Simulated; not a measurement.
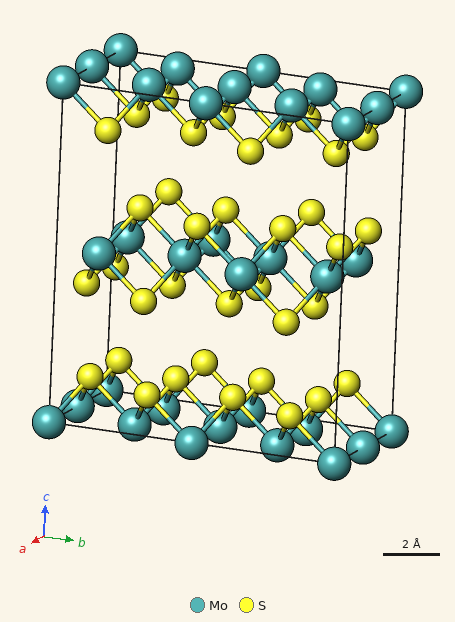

*The input geometry (ball-and-stick view of the cell of the calculation, seen slightly off an axis).*

Near neighbours in the crystal (not all of them lie inside the picture): Mo has 6 S at 2.39 Å; S has 3 Mo at 2.39 Å.

# Single-point calculation, with input and output: MoS$_{2}$

The run: single-point calculation of MoS$_{2}$ (R-3m, 48 atoms in the cell). Method and program: DFT PBE, scalar-relativistic, plane waves, PAW, no spin polarisation.

The structure derives from an entry of the Crystallography Open Database.

Output:
```
Engine: dft, aarch64-unknown-linux-gnu
Pseudopotentials: kind: paw
Pseudopotential: Mo, paw, valence charge 14, recommended cutoff 420 eV (normal), Mo.paw
Pseudopotential: S, paw, valence charge 6, recommended cutoff 420 eV (normal), S.paw
Functional definition: PBE
  parameter kappa = 0.804
  parameter beta = 0.06672455060314922
  exchange = pbe_x(kappa = kappa, mu = beta*pi^2/3)
  correlation = pbe_c(beta = beta)
Crystal: 48 atoms, lattice volume = 852.000 Å³
Basis set: ecut = 420 eV, 16695 PW (Γ), exchange–correlation on 90×150×180 points (8 copies of the dense FFT grid, shifted against one another)
Bands: 256, of which v1, the nominal top of the filled ones, is band 208 counted from 1 (207 counted from 0)
Symmetry: 32 space group operations
Space group: R-3m (ITA 166), of the structure as read, at distance tolerance 9.5e-5 Å
k-points: 2
Non-local potential: Mo, projectors of the file, l = 0: 3, l = 1: 2, l = 2: 2, l = 3: 1
Non-local potential: S, projectors of the file, l = 0: 2, l = 1: 2, l = 2: 2
PAW form: soft (Blöchl's): semilocal exchange-correlation on the pseudo side does not see the compensation charge
PAW one-centre angular grid: Mo, 590 points (default); XC on 64 Gauss nodes
PAW one-centre angular grid: S, 110 points (default); XC on 64 Gauss nodes
Initial density: superposition of atomic densities (neutral atoms: chi_scale 0, normalization atom), corrected by the library's trained network
Initial wavefunctions: pseudopotential atomic-orbital guess
Functional: x = pbe(κ = 0.804, μ = 0.2195149727645171), c = pbe(β = 0.06672455060314922)
SCF iter   1: F=—  HF=-108188.805914 eV  |F-HF|=—  |Δ(HF+E_count)|=         —  Δρ=7.82e-3  dr2=7.33e-1  ethr=1.77e-3  ⟨swp⟩=6.0  Hψ=1954  notcnv=0
preconditioner: auto → LDOS  [metal: Δε(μ)=0.048 eV  Ē_g=7.525 eV  σ=0.050 eV  W_gap=0.49  n_scr=208 (ndim 8)  ℏωp=21.6 eV  f_vac=0.014  D(μ)=54.44/eV (n_scr^D=556)  β→1.0]
SCF iter   2: F=—  HF=-108188.730806 eV  |F-HF|=—  |Δ(HF+E_count)|=   7.51e-2  Δρ=4.73e-3  dr2=1.18e-1  ethr=1.76e-4  ⟨swp⟩=2.5  Hψ=935  notcnv=0  defer=72
SCF iter   3: F=—  HF=-108188.694972 eV  |F-HF|=—  |Δ(HF+E_count)|=   3.58e-2  Δρ=1.05e-3  dr2=1.90e-2  ethr=2.85e-5  ⟨swp⟩=2.0  Hψ=857  notcnv=0  defer=42
automatic band count: iteration 3 solves 241 bands in place of 256: the levels show a gap, and the empty bands left out lie too high to hold charge; the band table lists the bands solved (type scf.n_extra_bands for more)
SCF iter   4: F=—  HF=-108188.693171 eV  |F-HF|=—  |Δ(HF+E_count)|=   1.80e-3  Δρ=4.28e-4  dr2=3.54e-3  ethr=4.58e-6  ⟨swp⟩=3.0  Hψ=836  notcnv=0  defer=72
automatic band count: iteration 4 solves 256 bands in place of 241: the levels no longer show a gap clear of their residuals, so the SCF keeps every band
SCF iter   5: F=—  HF=-108188.692722 eV  |F-HF|=—  |Δ(HF+E_count)|=   4.49e-4  Δρ=1.14e-4  dr2=2.53e-4  ethr=8.50e-7  ⟨swp⟩=2.0  Hψ=625  notcnv=0  defer=72
SCF iter   6: F=—  HF=-108188.692684 eV  |F-HF|=—  |Δ(HF+E_count)|=   3.75e-5  Δρ=4.17e-5  dr2=1.49e-5  ethr=6.08e-8  ⟨swp⟩=2.0  Hψ=668  notcnv=0  defer=72
SCF iter   7: F=—  HF=-108188.692379 eV  |F-HF|=—  |Δ(HF+E_count)|=   3.05e-4  Δρ=1.12e-5  dr2=1.11e-6  ethr=3.58e-9  ⟨swp⟩=2.0  Hψ=708  notcnv=0  defer=72
SCF iter   8: F=—  HF=-108188.692380 eV  |F-HF|=—  |Δ(HF+E_count)|=   5.93e-7  Δρ=3.51e-6  dr2=1.28e-7  ethr=2.67e-10  ⟨swp⟩=2.0  Hψ=702  notcnv=0  defer=72
SCF iter   9: F=-108188.692380 eV  HF=-108188.692380 eV  |F-HF|=1.72e-9  |Δ(HF+E_count)|=   6.65e-8  Δρ=7.15e-7  dr2=6.30e-9  ethr=2.40e-11  ⟨swp⟩=15.0  Hψ=2728  notcnv=0
SCF 1 converged in 9 iterations: F = -108188.692380 eV  dr2 = 6.30e-9
  greatest PAW one-centre occupation: 0.998 electrons in one spin orbital (limit 2), on the Mo atom at site 15 (counted from 0), in its partial waves of l = 0
```

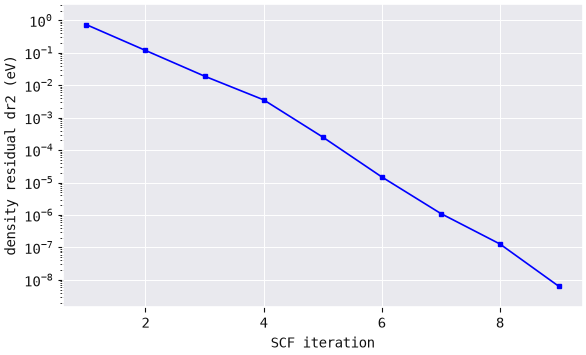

*Convergence of the self-consistent field: density residual dr2 against the SCF iteration.*

The residual falls at every step.

```
SCF converged after 9 iterations
Free energy (F): -108188.692380 eV
Harris-Foulkes:  -108188.692380 eV  (|F-HF|=1.72e-9)
Internal energy: -108188.621201 eV  (E = F + TS)
E sigma→0 (E₀):  -108188.656790 eV
Entropy (-TS):   -0.071179 eV (-1.483 meV/atom)
Fermi energy:    11.150967 eV
--- Per-component energies (eV) ---
  E_band       = -2474.083705
  E_kinetic    = 10544.099290
  E_local      = -31668.290352  (includes V_loc(G=0)·N_el)
  E_nonlocal   = 3193.806536
  E_hartree    = 12204.868295
  E_xc         = -6067.449245
  E_vxc        = -6495.286290  (∫ρ·V_xc dr)
  E_paw        = -70428.609267  (= ΣΔE_a)
  E_vpaw       = -2458.155505  (= ΣTr[D̂ρ^β])
  E_aug_tail   = 0.000643  (compensation charges beyond the density's cutoff)
  E_ewald      = -25967.047099
  E_smearing   = -0.071179  (= −TS)
  E_closure    = 0.000000  (closes the sum)
  Σ components = -108188.692380   (vs F -108188.692380, Δ=0.00e0)
--- Forces (eV/Å), atoms counted from 1 ---
  atom   1  Mo    -0.00000000    -0.00000000     0.00000000
  atom   2  Mo    -0.00000000     0.00000000    -0.00000000
  atom   3  Mo    -0.00000000    -0.00000000     0.00000000
  atom   4  Mo    -0.00000000     0.00000000    -0.00000000
  atom   5  Mo     0.00000000     0.00000000     0.00000000
  atom   6  Mo     0.00000000    -0.00000000     0.00000000
  atom   7  Mo     0.00000000    -0.00000000     0.00000000
  atom   8  Mo     0.00000000    -0.00000000    -0.00000000
  atom   9  Mo    -0.00000000     0.00000000     0.00000000
  atom  10  Mo    -0.00000000    -0.00000000    -0.00000000
  atom  11  Mo    -0.00000000     0.00000000     0.00000000
  atom  12  Mo    -0.00000000     0.00000000     0.00000000
  atom  13  Mo    -0.00000000    -0.00000000     0.00000000
  atom  14  Mo     0.00000000    -0.00000000     0.00000000
  atom  15  Mo     0.00000000    -0.00000000     0.00000000
  atom  16  Mo     0.00000000     0.00000000     0.00000000
  atom  17  S     -0.02216658    -0.05407885     0.79046050
  atom  18  S     -0.02216658    -0.05407885     0.79046050
  atom  19  S     -0.02216658    -0.05407885     0.79046050
  atom  20  S     -0.02216658    -0.05407885     0.79046050
  atom  21  S     -0.02216658    -0.05407885     0.79046050
  atom  22  S     -0.02216658    -0.05407885     0.79046050
  atom  23  S     -0.02216658    -0.05407885     0.79046050
  atom  24  S     -0.02216658    -0.05407885     0.79046050
  atom  25  S     -0.02216658    -0.05407885     0.79046050
  atom  26  S     -0.02216658    -0.05407885     0.79046050
  atom  27  S     -0.02216658    -0.05407885     0.79046050
  atom  28  S     -0.02216658    -0.05407885     0.79046050
  atom  29  S     -0.02216658    -0.05407885     0.79046050
  atom  30  S     -0.02216658    -0.05407885     0.79046050
  atom  31  S     -0.02216658    -0.05407885     0.79046050
  atom  32  S     -0.02216658    -0.05407885     0.79046050
  atom  33  S      0.02216658     0.05407885    -0.79046050
  atom  34  S      0.02216658     0.05407885    -0.79046050
  atom  35  S      0.02216658     0.05407885    -0.79046050
  atom  36  S      0.02216658     0.05407885    -0.79046050
  atom  37  S      0.02216658     0.05407885    -0.79046050
  atom  38  S      0.02216658     0.05407885    -0.79046050
  atom  39  S      0.02216658     0.05407885    -0.79046050
  atom  40  S      0.02216658     0.05407885    -0.79046050
  atom  41  S      0.02216658     0.05407885    -0.79046050
  atom  42  S      0.02216658     0.05407885    -0.79046050
  atom  43  S      0.02216658     0.05407885    -0.79046050
  atom  44  S      0.02216658     0.05407885    -0.79046050
  atom  45  S      0.02216658     0.05407885    -0.79046050
  atom  46  S      0.02216658     0.05407885    -0.79046050
  atom  47  S      0.02216658     0.05407885    -0.79046050
  atom  48  S      0.02216658     0.05407885    -0.79046050
  max |Σ_I F_I| component: 9.99e-16 eV/Å
--- Band table (eV) ---
  k-point 0: bands = ["-50.5984", "-50.5984", "-50.5783", "-50.5783", "-50.5783", "-50.5783", "-50.5582", "-50.5582", "-50.5581", "-50.5581", "-50.5581", "-50.5581", "-50.5581", "-50.5581", "-50.5581", "-50.5581", "-24.9948", "-24.9948", "-24.9883", "-24.9883", "-24.9687", "-24.9687", "-24.9237", "-24.9237", "-24.9237", "-24.9237", "-24.7748", "-24.7748", "-24.7748", "-24.7748", "-24.7439", "-24.7439", "-24.7439", "-24.7439", "-24.6951", "-24.6951", "-24.6768", "-24.6768", "-24.6698", "-24.6698",
      "-24.6658", "-24.6657", "-24.6505", "-24.6505", "-24.6505", "-24.6505", "-24.6224", "-24.6224", "-24.6224", "-24.6224", "-24.6038", "-24.6038", "-24.5823", "-24.5823", "-24.5811", "-24.5811", "-24.5811", "-24.5811", "-24.5811", "-24.5811", "-24.5808", "-24.5808", "-24.5728", "-24.5728", "-3.9621", "-3.7079", "-3.0374", "-3.0374", "-2.8384", "-2.8384", "-2.7350", "-2.4027", "-2.4027", "-2.3210", "-2.3202", "-2.2795", "-2.2795", "-2.2794", "-2.2794", "-2.2344",
      "-2.1618", "-2.1618", "-2.0086", "-2.0086", "-1.9424", "-1.9424", "-1.8367", "-1.8367", "-1.7559", "-1.7559", "-1.4769", "-1.4188", "-1.4188", "-1.4179", "-1.4179", "-1.3672", "3.9691", "4.0545", "4.0545", "4.0559", "4.0559", "4.1394", "4.1480", "5.0413", "5.0413", "5.0901", "5.0901", "5.1251", "5.1896", "5.1896", "5.2474", "5.2474", "5.3596", "5.3596", "5.5637", "5.5637", "5.7381", "5.7381", "5.7382", "5.7382",
      "5.8285", "5.8834", "5.8834", "5.9023", "5.9124", "6.3421", "6.3421", "6.3534", "6.3534", "6.3568", "6.3568", "6.5003", "6.5003", "6.5342", "6.6510", "6.6510", "6.6995", "6.6995", "6.7845", "6.7845", "6.8602", "6.8602", "6.8735", "6.9073", "6.9073", "6.9093", "6.9093", "6.9216", "6.9216", "6.9436", "6.9959", "7.0045", "7.0127", "7.0212", "7.1682", "7.1682", "7.2307", "7.2307", "7.2752", "7.2752",
      "7.3287", "7.3611", "7.3611", "7.9606", "7.9606", "8.3064", "8.3064", "8.3064", "8.3064", "8.3430", "8.3592", "8.3824", "8.3824", "8.7055", "8.7055", "8.9637", "9.0534", "9.0534", "9.1378", "9.1378", "9.1518", "9.1518", "9.1525", "9.1525", "9.1749", "9.1749", "9.2698", "9.4143", "9.4462", "9.5216", "9.5216", "9.5221", "9.5221", "9.6262", "9.8073", "9.8073", "9.8095", "9.8095", "9.9772", "10.1511",
      "10.1615", "10.1699", "10.1805", "10.8821", "10.8877", "10.9843", "10.9898", "11.0971", "11.0971", "11.1612", "11.1768", "11.1768", "11.2603", "11.2603", "11.5947", "11.5947", "11.6545", "11.6545", "11.9775", "11.9775", "12.0618", "12.0618", "12.2241", "12.2241", "12.2267", "12.2267", "12.2287", "12.2301", "12.3337", "12.3337", "12.7933", "12.7933", "12.8120", "12.8120", "12.9390", "13.0523", "13.0523", "13.0643", "13.0643", "13.1449",
      "13.2745", "13.2745", "13.7890", "13.7890", "13.8782", "13.8782", "14.4121", "14.4121", "14.4294", "14.4294", "14.5961", "14.5996", "14.6198", "14.6797", "14.6797", "14.7125"]
  k-point 1: bands = ["-50.5825", "-50.5825", "-50.5825", "-50.5825", "-50.5682", "-50.5682", "-50.5682", "-50.5682", "-50.5682", "-50.5682", "-50.5682", "-50.5682", "-50.5540", "-50.5540", "-50.5540", "-50.5540", "-24.8972", "-24.8972", "-24.8972", "-24.8972", "-24.8718", "-24.8718", "-24.8718", "-24.8718", "-24.8639", "-24.8639", "-24.8639", "-24.8639", "-24.8195", "-24.8195", "-24.8195", "-24.8195", "-24.7569", "-24.7569", "-24.7569", "-24.7569", "-24.6822", "-24.6822", "-24.6822", "-24.6822",
      "-24.6743", "-24.6743", "-24.6743", "-24.6743", "-24.6395", "-24.6395", "-24.6395", "-24.6395", "-24.6094", "-24.6094", "-24.6093", "-24.6093", "-24.6022", "-24.6022", "-24.6022", "-24.6022", "-24.6022", "-24.6022", "-24.6022", "-24.6022", "-24.5738", "-24.5738", "-24.5738", "-24.5738", "-3.2404", "-3.2404", "-3.0161", "-3.0161", "-2.5294", "-2.5294", "-2.5078", "-2.5078", "-2.4943", "-2.4943", "-2.3921", "-2.3921", "-2.3256", "-2.3256", "-2.2273", "-2.2273",
      "-2.2035", "-2.2035", "-2.1531", "-2.1531", "-2.0384", "-2.0384", "-2.0102", "-2.0102", "-1.8629", "-1.8629", "-1.8462", "-1.8462", "-1.5654", "-1.5654", "-1.5481", "-1.5481", "4.8860", "4.8860", "4.9326", "4.9326", "5.0414", "5.0414", "5.1234", "5.1234", "5.2100", "5.2100", "5.3667", "5.3667", "5.4161", "5.4161", "5.4576", "5.4576", "5.4898", "5.4898", "5.5520", "5.5520", "5.6897", "5.6897", "5.7109", "5.7109",
      "5.7224", "5.7224", "5.7481", "5.7481", "5.9790", "5.9790", "5.9990", "5.9990", "6.1693", "6.1693", "6.1958", "6.1958", "6.2311", "6.2311", "6.3779", "6.3779", "6.5946", "6.5946", "6.7375", "6.7375", "6.8007", "6.8007", "6.8541", "6.8541", "6.9911", "6.9911", "7.0224", "7.0224", "7.0226", "7.0226", "7.1311", "7.1311", "7.1411", "7.1411", "7.1821", "7.1821", "7.2589", "7.2589", "7.3957", "7.3957",
      "7.7474", "7.7474", "7.8946", "7.8946", "7.9191", "7.9191", "7.9435", "7.9435", "7.9720", "7.9720", "7.9913", "7.9913", "8.0850", "8.0850", "8.1251", "8.1251", "8.1449", "8.1449", "8.3158", "8.3158", "8.6316", "8.6316", "8.6707", "8.6707", "8.8834", "8.8834", "8.8976", "8.8976", "9.1473", "9.1473", "9.5822", "9.5822", "10.1596", "10.1596", "10.2599", "10.2599", "10.3257", "10.3257", "10.3552", "10.3552",
      "10.4605", "10.4605", "10.5328", "10.5328", "11.0941", "11.0941", "11.1819", "11.1819", "11.2999", "11.2999", "11.3754", "11.3754", "11.4277", "11.4277", "11.6468", "11.6468", "11.7083", "11.7083", "11.8200", "11.8200", "11.8643", "11.8643", "12.0345", "12.0345", "12.0585", "12.0585", "12.2632", "12.2632", "12.3228", "12.3228", "12.4164", "12.4164", "12.5164", "12.5164", "12.5780", "12.5780", "12.7108", "12.7108", "12.8078", "12.8078",
      "13.4946", "13.4946", "13.5466", "13.5466", "13.8462", "13.8462", "13.8477", "13.8477", "14.0054", "14.0054", "14.0298", "14.0298", "14.0509", "14.0510", "14.0824", "14.0824"]
```

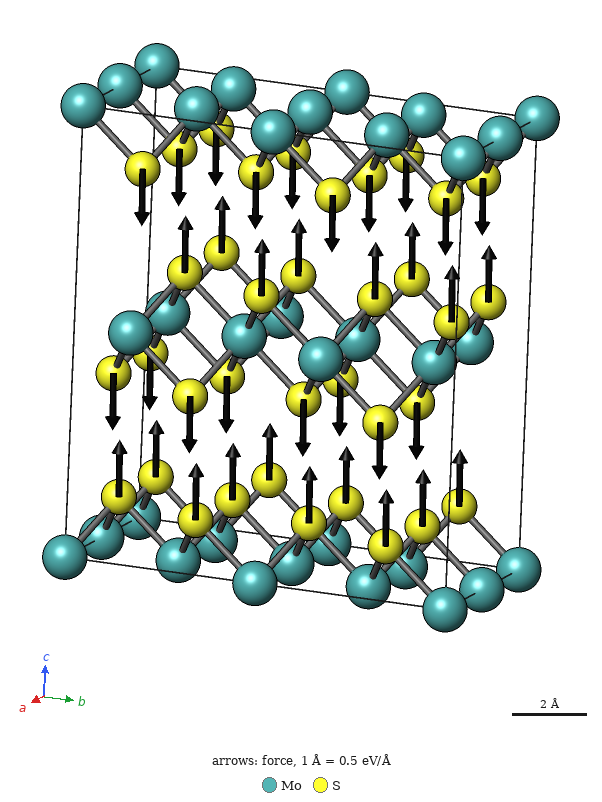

*Forces on the atoms as black arrows (ball-and-stick view of the cell of the calculation, seen slightly off an axis).*

The largest act on all 32 S atoms (0.79 eV/Å). Atoms are counted from 1 in the order of the input and aren't labelled in the picture. 

The run was set up as follows.

Input:
```yaml
crystal:
  lattice:
    - [6.342, 0.0, 1.0e-06]
    - [0.0, 10.984667, 0.0]
    - [-1.5855, -0.915389, 12.229993]
  atoms:
    - { symbol: Mo, position: [0.0, 0.0, 0.0] }
    - { symbol: Mo, position: [0.5, 0.0, 0.0] }
    - { symbol: Mo, position: [0.25, 0.25, 0.0] }
    - { symbol: Mo, position: [0.375, 0.125, 0.5] }
    - { symbol: Mo, position: [0.75, 0.25, 0.0] }
    - { symbol: Mo, position: [0.875, 0.125, 0.5] }
    - { symbol: Mo, position: [0.5, 0.5, 0.0] }
    - { symbol: Mo, position: [0.625, 0.375, 0.5] }
    - { symbol: Mo, position: [0.0, 0.5, 0.0] }
    - { symbol: Mo, position: [0.125, 0.375, 0.5] }
    - { symbol: Mo, position: [0.75, 0.75, 0.0] }
    - { symbol: Mo, position: [0.875, 0.625, 0.5] }
    - { symbol: Mo, position: [0.25, 0.75, 0.0] }
    - { symbol: Mo, position: [0.375, 0.625, 0.5] }
    - { symbol: Mo, position: [0.125, 0.875, 0.5] }
    - { symbol: Mo, position: [0.625, 0.875, 0.5] }
    - { symbol: S, position: [0.28125, 0.09375, 0.125] }
    - { symbol: S, position: [0.78125, 0.09375, 0.125] }
    - { symbol: S, position: [0.53125, 0.34375, 0.125] }
    - { symbol: S, position: [0.65625, 0.21875, 0.625] }
    - { symbol: S, position: [0.03125, 0.34375, 0.125] }
    - { symbol: S, position: [0.15625, 0.21875, 0.625] }
    - { symbol: S, position: [0.78125, 0.59375, 0.125] }
    - { symbol: S, position: [0.90625, 0.46875, 0.625] }
    - { symbol: S, position: [0.28125, 0.59375, 0.125] }
    - { symbol: S, position: [0.40625, 0.46875, 0.625] }
    - { symbol: S, position: [0.03125, 0.84375, 0.125] }
    - { symbol: S, position: [0.15625, 0.71875, 0.625] }
    - { symbol: S, position: [0.53125, 0.84375, 0.125] }
    - { symbol: S, position: [0.65625, 0.71875, 0.625] }
    - { symbol: S, position: [0.40625, 0.96875, 0.625] }
    - { symbol: S, position: [0.90625, 0.96875, 0.625] }
    - { symbol: S, position: [0.09375, 0.03125, 0.375] }
    - { symbol: S, position: [0.59375, 0.03125, 0.375] }
    - { symbol: S, position: [0.34375, 0.28125, 0.375] }
    - { symbol: S, position: [0.46875, 0.15625, 0.875] }
    - { symbol: S, position: [0.84375, 0.28125, 0.375] }
    - { symbol: S, position: [0.96875, 0.15625, 0.875] }
    - { symbol: S, position: [0.59375, 0.53125, 0.375] }
    - { symbol: S, position: [0.71875, 0.40625, 0.875] }
    - { symbol: S, position: [0.09375, 0.53125, 0.375] }
    - { symbol: S, position: [0.21875, 0.40625, 0.875] }
    - { symbol: S, position: [0.84375, 0.78125, 0.375] }
    - { symbol: S, position: [0.96875, 0.65625, 0.875] }
    - { symbol: S, position: [0.34375, 0.78125, 0.375] }
    - { symbol: S, position: [0.46875, 0.65625, 0.875] }
    - { symbol: S, position: [0.21875, 0.90625, 0.875] }
    - { symbol: S, position: [0.71875, 0.90625, 0.875] }
basis:
  ecutwfc: 420
  fft_grid_basis: typed
kpoints:
  mp_grid: { grid: [2, 1, 1] }
hamiltonian:
  xc: pbe
  pseudopotentials: { kind: paw }
scf:
  occupations: { method: gaussian, width: 0.05 }
output:
  forces: true
  stress: false
  eigenvalues: true
  bader: false
  write_density: true
  volumetric_format: npy
```

Run as:
```bash
dft run input.yaml --threads 4 --pin off --max-ram 10240MiB --backend cpu --events-out ev --progress --plain --runs-dir out
```

Key numbers:

| quantity | value |
| --- | --- |
| outcome | converged |
| space group (tolerance 0.01 Å) | R-3m (166) |
| electrons treated | 416 |
| free energy | −108188.6924 eV |
| Fermi energy | 11.151 eV |
| gap on the k-point mesh | none (metallic) |
| largest force (length of the vector) | 0.793 eV/Å |
| hardware | 4 threads of Arm Neoverse N1, 98 GiB of memory available, shared host |
| wall time | 16 s (CPU time 62 s) |
| peak memory | 2.3 GiB |

Notes:

The k-point mesh is coarse for a cell of this size, so the results may not be converged.
